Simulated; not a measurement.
**Single-point calculation, with input and output: Th$_{2}$Au**

System: Th$_{2}$Au (I4/mcm, 6 atoms in the cell).
Method: DFT PBEsol, scalar-relativistic, plane waves, PAW, no spin polarisation.

The structure derives from an entry of the Crystallography Open Database. Figures and captions count atoms from 1; the log counts them from 0 in places.

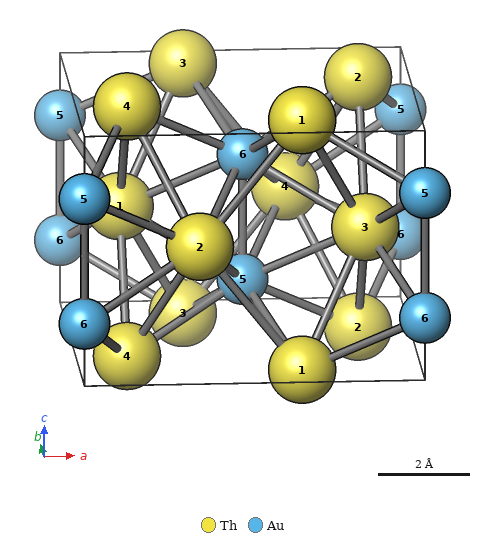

*The input geometry (ball-and-stick view of the cell 2 times as large as that of the calculation, set on its symmetry axes, seen at an oblique angle; atoms are numbered from 1 in the order of the input).*

Near neighbours in the crystal (not all of them lie inside the picture): Th has 4 Au at 3.20 Å and 7 Th at 3.19 to 3.63 Å; Au has 2 Au at 2.84 Å and 8 Th at 3.20 Å.

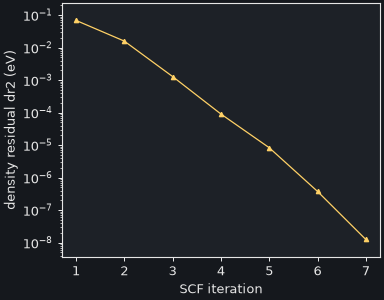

*Convergence of the self-consistent field: density residual dr2 against the SCF iteration.*

The residual falls at every step.

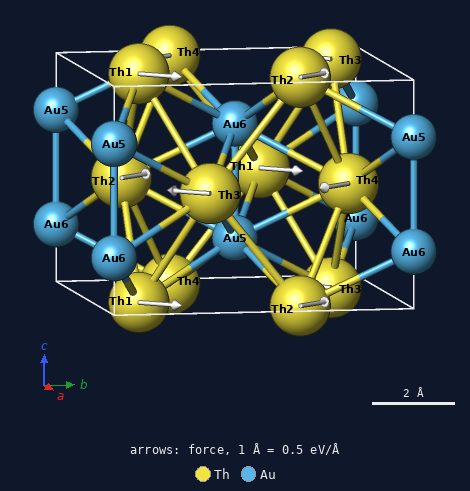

*Forces on the atoms as white arrows (ball-and-stick view of the cell 2 times as large as that of the calculation, set on its symmetry axes, seen slightly off an axis; atoms are numbered from 1 in the order of the input).*

The largest act on all 4 Th atoms (0.65 eV/Å). The geometry is not a stationary point of this energy.

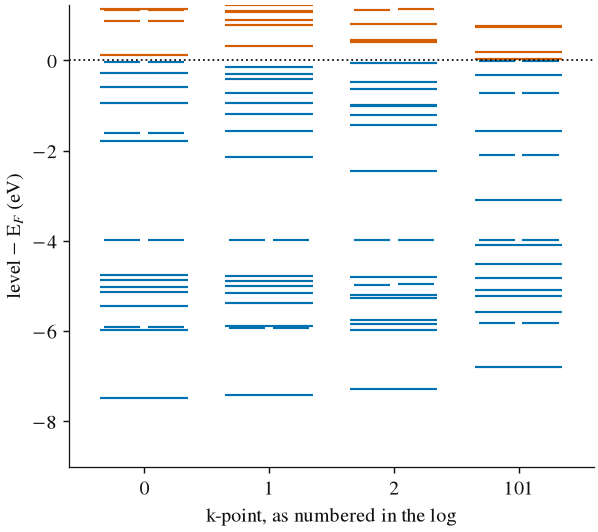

*Kohn–Sham levels near the Fermi level (dotted) at the few k-points that the log prints; levels within 0.02 eV of each other stand side by side.*

The system is metallic on the full mesh.

The input and output of the run follow.

The input
```yaml
crystal:
  lattice:
    - [-3.7618043997, 3.7618043997, 2.8364005173]
    - [3.7618043997, -3.7618043997, 2.8364005173]
    - [3.7618043997, 3.7618043997, -2.8364005173]
  atoms:
    - { symbol: Th, position: [0.1500662938, 0.6500662938, 0.8001325877] }
    - { symbol: Th, position: [0.6500662938, 0.8499337062, 0.5] }
    - { symbol: Th, position: [0.8499337062, 0.3499337062, 0.1998674123] }
    - { symbol: Th, position: [0.3499337062, 0.1500662938, 0.5] }
    - { symbol: Au, position: [0.75, 0.75, 0.0] }
    - { symbol: Au, position: [0.25, 0.25, 0.0] }
basis:
  ecutwfc: 420
kpoints:
  mp_grid: { grid: [10, 10, 10] }
hamiltonian:
  xc: pbesol
scf:
  occupations: { method: gaussian, width: 0.15 }
output:
  forces: true
  stress: true
  eigenvalues: true
```

Run as:
```bash
dft run input.yaml --threads 4 --pin off --max-ram 10240MiB --backend cpu --events-out ev --progress --plain --runs-dir out
```

Log
```
Engine: dft, aarch64-unknown-linux-gnu
Pseudopotentials: kind: paw
Pseudopotential: Th, paw, valence charge 12, recommended cutoff 420 eV (normal), Th.paw
Pseudopotential: Au, paw, valence charge 19, recommended cutoff 420 eV (normal), Au.paw
Functional definition: PBEsol
  exchange = pbesol_x
  correlation = pbesol_c
Crystal: 6 atoms, lattice volume = 160.554 Å³
Basis set: ecut = 420 eV, 3105 PW (Γ), exchange–correlation on 90×90×90 points (8 copies of the dense FFT grid, shifted against one another)
Bands: 52, of which v1, the nominal top of the filled ones, is band 43 counted from 1 (42 counted from 0)
Symmetry: 16 space group operations
Space group: I4/mcm (ITA 140), of the structure as read, at distance tolerance 5.4e-5 Å
k-points: 102 of 1000
Non-local potential: Th, projectors of the file, l = 0: 3, l = 1: 2, l = 2: 2, l = 3: 3
Non-local potential: Au, projectors of the file, l = 0: 3, l = 1: 2, l = 2: 2, l = 3: 1
PAW form: soft (Blöchl's): semilocal exchange-correlation on the pseudo side does not see the compensation charge
PAW frozen core: Th, regenerated for the run's functional, and the local potential with it (the file was generated under x = pbe(κ = 0.804, μ = 0.2195149727645171), c = pbe(β = 0.06672455060314922))
PAW frozen core: Au, regenerated for the run's functional, and the local potential with it (the file was generated under x = pbe(κ = 0.804, μ = 0.2195149727645171), c = pbe(β = 0.06672455060314922))
PAW one-centre angular grid: Th, 590 points (default); XC on 64 Gauss nodes
PAW one-centre angular grid: Au, 590 points (default); XC on 64 Gauss nodes
Initial density: superposition of atomic densities (neutral atoms: chi_scale 0, normalization atom), corrected by the library's trained network
Initial wavefunctions: pseudopotential atomic-orbital guess
Functional: x = pbesol(κ = 0.804, μ = 0.12345679012345678), c = pbesol(β = 0.046)
SCF iter   1: F=—  HF=-78241.109291 eV  |F-HF|=—  |Δ(HF+E_count)|=         —  Δρ=7.23e-3  dr2=6.89e-2  ethr=1.77e-3  ⟨swp⟩=6.8  Hψ=21362  notcnv=0
preconditioner: auto → Kerker (q_TF=auto, 2.459 Å⁻¹)  [metal: Δε(μ)=0.001 eV  Ē_g=9.929 eV  σ=0.150 eV  W_gap=0.00  n_scr=38 (ndim 8)  ℏωp=23.1 eV  f_vac=0.000  D(μ)=8.16/eV (n_scr^D=70)]
SCF iter   2: F=—  HF=-78241.107370 eV  |F-HF|=—  |Δ(HF+E_count)|=   1.92e-3  Δρ=3.88e-3  dr2=1.59e-2  ethr=8.02e-5  ⟨swp⟩=2.1  Hψ=7553  notcnv=0
SCF iter   3: F=—  HF=-78241.107218 eV  |F-HF|=—  |Δ(HF+E_count)|=   1.52e-4  Δρ=1.14e-3  dr2=1.29e-3  ethr=1.85e-5  ⟨swp⟩=2.0  Hψ=5960  notcnv=0
SCF iter   4: F=—  HF=-78241.107369 eV  |F-HF|=—  |Δ(HF+E_count)|=   1.51e-4  Δρ=2.40e-4  dr2=9.07e-5  ethr=1.50e-6  ⟨swp⟩=2.0  Hψ=6989  notcnv=0
SCF iter   5: F=—  HF=-78241.107522 eV  |F-HF|=—  |Δ(HF+E_count)|=   1.53e-4  Δρ=6.61e-5  dr2=8.33e-6  ethr=1.05e-7  ⟨swp⟩=2.1  Hψ=7567  notcnv=0
SCF iter   6: F=—  HF=-78241.107520 eV  |F-HF|=—  |Δ(HF+E_count)|=   1.12e-6  Δρ=1.49e-5  dr2=3.77e-7  ethr=9.68e-9  ⟨swp⟩=2.4  Hψ=8689  notcnv=0
SCF iter   7: F=-78241.107520 eV  HF=-78241.107520 eV  |F-HF|=5.03e-9  |Δ(HF+E_count)|=   9.37e-9  Δρ=2.68e-6  dr2=1.25e-8  ethr=1.16e-10  ⟨swp⟩=13.5  Hψ=23397  notcnv=0
SCF 1 converged in 7 iterations: F = -78241.107520 eV  dr2 = 1.25e-8
  greatest PAW one-centre occupation: 1.001 electrons in one spin orbital (limit 2), on the Au atom at site 5 (counted from 0), in its partial waves of l = 0
SCF converged after 7 iterations
Free energy (F): -78241.107520 eV
Harris-Foulkes:  -78241.107520 eV  (|F-HF|=5.03e-9)
Internal energy: -78241.015864 eV  (E = F + TS)
E sigma→0 (E₀):  -78241.061692 eV
Entropy (-TS):   -0.091656 eV (-15.276 meV/atom)
Fermi energy:    16.972737 eV
--- Per-component energies (eV) ---
  E_band       = -527.056374
  E_kinetic    = 2112.804272
  E_local      = -6766.377201  (includes V_loc(G=0)·N_el)
  E_nonlocal   = 785.293481
  E_hartree    = 2759.855183
  E_xc         = -2001.323404
  E_vxc        = -1266.559978  (∫ρ·V_xc dr)
  E_paw        = -66622.574760  (= ΣΔE_a)
  E_vpaw       = -911.926125  (= ΣTr[D̂ρ^β])
  E_aug_tail   = 0.002745  (compensation charges beyond the density's cutoff)
  E_ewald      = -8509.864452
  E_core_change = 1.168273  (= ΣΔE_core)
  E_smearing   = -0.091656  (= −TS)
  E_closure    = 0.000000  (closes the sum)
  Σ components = -78241.107520   (vs F -78241.107520, Δ=0.00e0)
--- Forces (eV/Å), atoms counted from 1 ---
  atom   1  Th     0.46145257     0.46145257    -0.00000000
  atom   2  Th    -0.46145257     0.46145257     0.00000000
  atom   3  Th    -0.46145257    -0.46145257     0.00000000
  atom   4  Th     0.46145257    -0.46145257     0.00000000
  atom   5  Au     0.00000000     0.00000000     0.00000000
  atom   6  Au     0.00000000     0.00000000     0.00000000
  max |Σ_I F_I| component: 5.72e-17 eV/Å
--- Stress (GPa, compression-positive) ---
       -1.528922       0.000000       0.000000
        0.000000      -1.528922      -0.000000
        0.000000       0.000000       0.825054
  P = ⅓ Tr σ = -0.7443 GPa (-7.443 kbar)
--- Band table (eV; the first three rows and the last of 102) ---
  k-point 0: bands = ["-89.4417", "-89.4366", "-40.8524", "-40.8083", "-40.8083", "-40.7959", "-40.7959", "-40.7130", "-22.6026", "-22.4435", "-22.3094", "-22.3094", "-1.4015", "-1.2780", "-0.7512", "-0.7226", "-0.7226", "-0.6876", "-0.6876", "-0.2967", "-0.1382", "0.5547", "0.5945", "0.5945", "9.4894", "11.0015", "11.0572", "11.0572", "11.5358", "11.8292", "11.9556", "12.0978", "12.2194", "12.9898", "12.9898", "15.1798", "15.3664", "15.3664", "16.0309", "16.3763", "16.6900", "16.9308", "16.9308", "17.1016", "17.8572", "17.8572", "18.0879", "18.0879", "18.1116", "18.2218", "18.2504", "18.2610"]
  k-point 1: bands = ["-89.4417", "-89.4366", "-40.8524", "-40.8083", "-40.8083", "-40.7959", "-40.7959", "-40.7130", "-22.5987", "-22.4426", "-22.3144", "-22.3094", "-1.4072", "-1.2569", "-0.9049", "-0.7257", "-0.6830", "-0.6671", "-0.5507", "-0.3094", "-0.1314", "0.5408", "0.5426", "0.5948", "9.5484", "11.0401", "11.0525", "11.0755", "11.5874", "11.8136", "11.9626", "12.0782", "12.2048", "12.9907", "12.9930", "14.8251", "15.4133", "15.7817", "16.0227", "16.2409", "16.5689", "16.6729", "16.8293", "17.2850", "17.7471", "17.8641", "18.0457", "18.0668", "18.1984", "18.2550", "18.2927", "18.3454"]
  k-point 2: bands = ["-89.4417", "-89.4366", "-40.8524", "-40.8083", "-40.8083", "-40.7959", "-40.7959", "-40.7130", "-22.5880", "-22.4394", "-22.3287", "-22.3093", "-1.4187", "-1.1934", "-1.0447", "-0.7335", "-0.6680", "-0.6232", "-0.3578", "-0.3470", "-0.1118", "0.4069", "0.4991", "0.5953", "9.6899", "10.9985", "11.1295", "11.2121", "11.7119", "11.7773", "12.0023", "12.0191", "12.1681", "12.9929", "13.0000", "14.5131", "15.5468", "15.7570", "15.9604", "15.9946", "16.3415", "16.4911", "16.9142", "17.3911", "17.4185", "17.7813", "18.0964", "18.1016", "18.2772", "18.3109", "18.3841", "18.5858"]
  k-point 101: bands = ["-89.4417", "-89.4366", "-40.8524", "-40.8083", "-40.8083", "-40.7959", "-40.7959", "-40.7130", "-22.4895", "-22.3932", "-22.3932", "-22.3920", "-1.5468", "-1.3596", "-0.9363", "-0.5765", "-0.4625", "-0.4625", "-0.2624", "0.0463", "0.1019", "0.1019", "0.1043", "0.1043", "10.1706", "11.1447", "11.1447", "11.3882", "11.7405", "11.8821", "12.1609", "12.4696", "12.8872", "13.0031", "13.0031", "13.8722", "14.8787", "14.8787", "15.4106", "16.2436", "16.2436", "16.6484", "16.9606", "16.9606", "17.0149", "17.1675", "17.7112", "17.7334", "18.2414", "18.2414", "18.4122", "18.6140"]
```

Key numbers

| quantity | value |
| --- | --- |
| outcome | converged |
| space group (tolerance 0.01 Å) | I4/mcm (140) |
| electrons treated | 86 |
| free energy | −78241.1075 eV |
| Fermi energy | 16.973 eV |
| gap on the k-point mesh | none (metallic) |
| pressure | −0.74 GPa |
| largest force (length of the vector) | 0.653 eV/Å |
| hardware | 4 threads of Arm Neoverse V1, 24 GiB of memory available, shared host |
| wall time | 15 s (CPU time 57 s) |
| peak memory | 0.97 GiB |

Notes

Spin–orbit coupling is left out, which matters for Au and Th.
